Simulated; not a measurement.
# F₃H₄InOSi: single points with varied inputs

Aim: run F₃H₄InOSi under a spread of inputs, and see what each costs and gives.

The runs use an electronic-structure code, Gaussian basis; the settings change from run to run.

## Step 1: The relaxed structure

The structure was relaxed beforehand with PBE0-D4 in a triple-zeta def2 set. In takes a core potential in def2 sets; no spin-orbit term is included.

SMILES `[F][In-]([F])([F])[OH+][SiH3]`, 10 atoms, charge 0, spin multiplicity 1.

Atoms are counted from 1 here; the program's logs count them from 0.

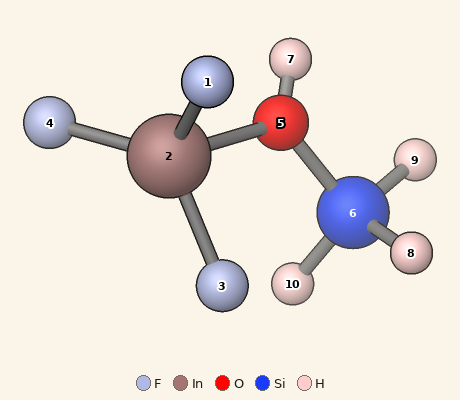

The geometry (fluorine light blue, indium brown, oxygen red, silicon blue, hydrogen pink); atoms are numbered from 1 in the order of the file.

Geometry (Å):

```xyz
10
charge 0, multiplicity 1
F    -1.6557   -2.6624   -0.3836
In   -0.1127   -1.6234   -0.9088
F     1.3386   -1.3677    0.3777
F     0.2564   -1.4159   -2.7952
O    -0.5930    0.4393   -0.2450
Si    0.3850    1.2240    0.9227
H    -1.3225    0.9515   -0.6023
H     0.3149    0.4748    2.1883
H    -0.2753    2.5475    1.0619
H     1.7477    1.3813    0.3872
```

## Step 2: B3LYP/STO-3G

Set apart from the defaults: atoms shaken by 0.08 Å, D3(BJ) dispersion.

in.yaml reads:

```yaml
crystal:
  periodic: [false, false, false]
  atoms:
    - {symbol: F, position_ang: [-1.743073, -2.669722, -0.337062]}
    - {symbol: In, position_ang: [-0.204330, -1.701657, -0.889342]}
    - {symbol: F, position_ang: [1.532266, -1.321344, 0.372951]}
    - {symbol: F, position_ang: [0.131398, -1.462680, -2.757724]}
    - {symbol: O, position_ang: [-0.666748, 0.250327, -0.342402]}
    - {symbol: Si, position_ang: [0.431780, 1.184687, 1.047701]}
    - {symbol: H, position_ang: [-1.254316, 0.799420, -0.633363]}
    - {symbol: H, position_ang: [0.235440, 0.493137, 2.196490]}
    - {symbol: H, position_ang: [-0.174523, 2.592987, 1.047256]}
    - {symbol: H, position_ang: [1.601280, 1.361805, 0.305449]}
basis:
  gaussian: {orbitals: STO-3G}
hamiltonian: {xc: {name: B3LYP}, dispersion: d3bj}
output: {forces: true}
```

Started as:

```
> dft run in.yaml --threads 4 --pin off --events-out ev --progress --plain --max-ram 11315MiB
```

Log, cut to the lines that bear on the results:

```text
Functional definition: B3LYP
  name "B3LYP"
  cite "Stephens, Devlin, Chabalowski & Frisch, J. Phys. Chem. 98, 11623 (1994) doi:10.1021/j100096a001"
  cite "Becke, Phys. Rev. A 38, 3098 (1988) doi:10.1103/PhysRevA.38.3098"
  cite "Lee, Yang & Parr, Phys. Rev. B 37, 785 (1988) doi:10.1103/PhysRevB.37.785"
  cite "Vosko, Wilk & Nusair, Can. J. Phys. 58, 1200 (1980) doi:10.1139/p80-159"
[...]
817 factors; integrals over basis functions are off by at most 5.1e-5 eV
[...]
mean field -172593.29609261 eV, -6342.6866434655 hartree, gradient 1.3e-5 eV, S^2 0.000000; 0 other end points of the search recorded, 0 dependent functions left out
[...]
reference -172593.29628850 eV, -6342.6866506645 hartree; 51, 51 occupied and 9, 9 virtual orbitals, 817 factors
Total energy: -172593.66629913 eV, -6342.7002483042 hartree
Atom 0 at    -1.743073    -2.669722    -0.337062 Å, force     0.516405     0.358084    -0.031761 eV/Å
Atom 1 at    -0.204330    -1.701657    -0.889342 Å, force     1.935555     0.475842     1.056834 eV/Å
Atom 2 at     1.532266    -1.321344     0.372951 Å, force    -2.838630     0.053061    -1.518592 eV/Å
Atom 3 at     0.131398    -1.462680    -2.757724 Å, force    -0.065576    -0.018795     0.678488 eV/Å
Atom 4 at    -0.666748     0.250327    -0.342402 Å, force    11.250341    -6.750777     7.634933 eV/Å
Atom 5 at     0.431780     1.184687     1.047701 Å, force    -3.695519     0.622820    -5.938773 eV/Å
Atom 6 at    -1.254316     0.799420    -0.633363 Å, force    -9.206615     8.405945    -4.671947 eV/Å
Atom 7 at     0.235440     0.493137     2.196490 Å, force     0.055805    -1.263089     2.478671 eV/Å
Atom 8 at    -0.174523     2.592987     1.047256 Å, force     0.377448    -1.837611     0.297467 eV/Å
Atom 9 at     1.601280     1.361805     0.305449 Å, force     1.670787    -0.045480     0.014679 eV/Å
Dipole moment:    -0.166620     0.927278     0.483289 e Å
```

Run time: 1.2 s. Hardware: 4 threads of Arm Neoverse V2, shared host; peak memory 0.57 GiB.

Largest force 15.180 eV/Å, dipole 5.09 D.

## Step 3: wB97X/x2c-TZVPPall

This run has a grid of angular degree 11, high accuracy, the search for lower states set to light.

in.yaml reads:

```yaml
crystal:
  periodic: [false, false, false]
  atoms:
    - {symbol: F, position_ang: [-1.655707, -2.662393, -0.383600]}
    - {symbol: In, position_ang: [-0.112679, -1.623419, -0.908826]}
    - {symbol: F, position_ang: [1.338624, -1.367706, 0.377689]}
    - {symbol: F, position_ang: [0.256398, -1.415874, -2.795182]}
    - {symbol: O, position_ang: [-0.593003, 0.439277, -0.245026]}
    - {symbol: Si, position_ang: [0.384980, 1.223984, 0.922742]}
    - {symbol: H, position_ang: [-1.322543, 0.951486, -0.602339]}
    - {symbol: H, position_ang: [0.314859, 0.474784, 2.188336]}
    - {symbol: H, position_ang: [-0.275323, 2.547491, 1.061943]}
    - {symbol: H, position_ang: [1.747695, 1.381267, 0.387163]}
basis:
  gaussian: {orbitals: x2c-TZVPPall, final_grid: {core_spheres: 5, valence_spheres: 4, degree: 11}}
hamiltonian: {xc: {name: wB97X}}
accuracy: high
scf: {lower_state_search: light}
output: {forces: true}
```

Same command.

Log, cut to the lines that bear on the results:

```text
Functional definition: wB97X
  name "wB97X"
  cite "Chai & Head-Gordon, J. Chem. Phys. 128, 084106 (2008) doi:10.1063/1.2834918"
  cite "Becke, J. Chem. Phys. 107, 8554 (1997) doi:10.1063/1.475007"
[...]
  # The coefficients of nought are those of the uniform gas.
[...]
      + exact_x_lr(omega)
[...]
      + integral(e_c_pw_opposite_spin*poly(b97_u_opposite, 1, cos1, cos2, cos3, cos4))
4972 factors; integrals over basis functions are off by at most 6.5e-8 eV
586 factors; integrals over basis functions are off by at most 2.1e-9 eV
[...]
mean field -178209.53397078 eV, -6549.0795786657 hartree, gradient 4.6e-8 eV, S^2 0.000000; 0 other end points of the search recorded, 0 dependent functions left out
[...]
reference -178209.53396522 eV, -6549.0795784613 hartree; 51, 51 occupied and 231, 231 virtual orbitals, 4972 factors
Total energy: -178209.53396522 eV, -6549.0795784613 hartree
Relativity: scalar
Atom 0 at    -1.655707    -2.662393    -0.383600 Å, force    -0.119019    -0.199987     0.068256 eV/Å
Atom 1 at    -0.112679    -1.623419    -0.908826 Å, force    -0.137146     0.173501    -0.033231 eV/Å
Atom 2 at     1.338624    -1.367706     0.377689 Å, force     0.154598     0.006709     0.115564 eV/Å
Atom 3 at     0.256398    -1.415874    -2.795182 Å, force     0.088326    -0.045392    -0.174133 eV/Å
Atom 4 at    -0.593003     0.439277    -0.245026 Å, force    -0.186728     0.113000    -0.090458 eV/Å
Atom 5 at     0.384980     1.223984     0.922742 Å, force     0.145126     0.136369     0.188171 eV/Å
Atom 6 at    -1.322543     0.951486    -0.602339 Å, force     0.118072    -0.064659     0.037452 eV/Å
Atom 7 at     0.314859     0.474784     2.188336 Å, force    -0.009369     0.030217    -0.109012 eV/Å
Atom 8 at    -0.275323     2.547491     1.061943 Å, force     0.048574    -0.129051    -0.021413 eV/Å
Atom 9 at     1.747695     1.381267     0.387163 Å, force    -0.102434    -0.020707     0.018804 eV/Å
Dipole moment:    -0.187468     0.908482     0.300321 e Å
```

Run time: 30 s. Hardware: 4 threads of Arm Neoverse V2, shared host; peak memory 2.8 GiB.

Largest force 0.274 eV/Å, dipole 4.68 D.

## Step 4: B97/def2-TZVPD

Set apart from the defaults: unrestricted orbitals.

in.yaml, as its differences from that of step 3:

```diff
@@ -14,6 +14,5 @@
 basis:
-  gaussian: {orbitals: x2c-TZVPPall, final_grid: {core_spheres: 5, valence_spheres: 4, degree: 11}}
-hamiltonian: {xc: {name: wB97X}}
-accuracy: high
-scf: {lower_state_search: light}
+  gaussian: {orbitals: def2-TZVPD}
+magnetization: {spin_polarized: true, initial_magnetization: 0}
+hamiltonian: {xc: {name: B97}}
 output: {forces: true}
```

Same command.

Log, cut to the lines that bear on the results:

```text
Functional definition: B97
  name "B97"
  cite "Becke, J. Chem. Phys. 107, 8554 (1997) doi:10.1063/1.475007"
[...]
      + integral(e_c_pw_opposite_spin*poly(b97_u_opposite, cos0, cos1, cos2))
1774 factors; their error is unknown
[...]
mean field -23319.19865311 eV, -856.9647441812 hartree, gradient 2.1e-5 eV, S^2 0.000000; 0 other end points of the search recorded, 0 dependent functions left out
[...]
reference -23319.19869529 eV, -856.9647457315 hartree; 37, 37 occupied and 258, 258 virtual orbitals, 1774 factors
Total energy: -23319.19869529 eV, -856.9647457315 hartree
Atom 0 at    -1.655707    -2.662393    -0.383600 Å, force    -0.274118    -0.187850     0.092066 eV/Å
Atom 1 at    -0.112679    -1.623419    -0.908826 Å, force     0.007442    -0.104067    -0.046401 eV/Å
Atom 2 at     1.338624    -1.367706     0.377689 Å, force     0.258175    -0.024635     0.192709 eV/Å
Atom 3 at     0.256398    -1.415874    -2.795182 Å, force     0.066329     0.032675    -0.337014 eV/Å
Atom 4 at    -0.593003     0.439277    -0.245026 Å, force    -0.071857     0.048097    -0.028215 eV/Å
Atom 5 at     0.384980     1.223984     0.922742 Å, force     0.097373     0.166948     0.161777 eV/Å
Atom 6 at    -1.322543     0.951486    -0.602339 Å, force    -0.083399     0.050457    -0.044306 eV/Å
Atom 7 at     0.314859     0.474784     2.188336 Å, force     0.003526     0.022020    -0.011263 eV/Å
Atom 8 at    -0.275323     2.547491     1.061943 Å, force     0.014096    -0.012141     0.005154 eV/Å
Atom 9 at     1.747695     1.381267     0.387163 Å, force    -0.017567     0.008495     0.015494 eV/Å
Dipole moment:    -0.178909     0.888302     0.297435 e Å
```

Wall time 29 s (4 threads of Arm Neoverse V2, shared host); peak memory 1.5 GiB.

Largest force 0.345 eV/Å, dipole 4.58 D, ⟨S²⟩ 0.000.

## Step 5: wB97M-V/def2-mTZVPP

This run has charge +1, multiplicity 2.

in.yaml, as its differences from that of step 4:

```diff
@@ -14,5 +14,5 @@
 basis:
-  gaussian: {orbitals: def2-TZVPD}
-magnetization: {spin_polarized: true, initial_magnetization: 0}
-hamiltonian: {xc: {name: B97}}
-output: {forces: true}
+  gaussian: {orbitals: def2-mTZVPP}
+total_charge: 1
+magnetization: {spin_polarized: true, initial_magnetization: 1}
+hamiltonian: {xc: {name: wB97M-V}}
```

The command is unchanged.

Log, cut to the lines that bear on the results:

```text
Functional definition: wB97M-V
  name "wB97M-V"
  cite "Mardirossian & Head-Gordon, J. Chem. Phys. 144, 214110 (2016) doi:10.1063/1.4952647"
  cite "Becke, J. Chem. Phys. 107, 8554 (1997) doi:10.1063/1.475007"
  cite "Vydrov & Van Voorhis, J. Chem. Phys. 133, 244103 (2010) doi:10.1063/1.3521275"
  # Of w^i u^j: cxij and so on, Table III.
[...]
  gx(w, u) = 1 - cx + cx01*u + cx10*w
  gss(w, u) = css00 + css04*u^4 + css10*w + css20*w^2 + css43*w^4*u^3
  gos(w, u) = cos00 + cos10*w + (cos20 + cos21*u)*w^2 + (cos60 + cos61*u)*w^6
[...]
      + integral(e_c_pw_mod_opposite_spin*gos(b97_w_opposite, b97_u_opposite)) + vv10(b, c)
1481 factors; their error is unknown
461 factors; integrals over basis functions are off by at most 7.0e-6 eV
[...]
mean field -23305.44937110 eV, -856.4594673871 hartree, gradient 1.9e-6 eV, S^2 0.757613; 6 other end points of the search recorded, 0 dependent functions left out
reference -23305.44945795 eV, -856.4594705786 hartree; 37, 36 occupied and 142, 143 virtual orbitals, 1481 factors
Total energy: -23305.44945795 eV, -856.4594705786 hartree
```

Wall time 92 s (4 threads of Arm Neoverse V2, shared host); peak memory 1.5 GiB.

⟨S²⟩ 0.758.

(Continued in part 2 of 2.)
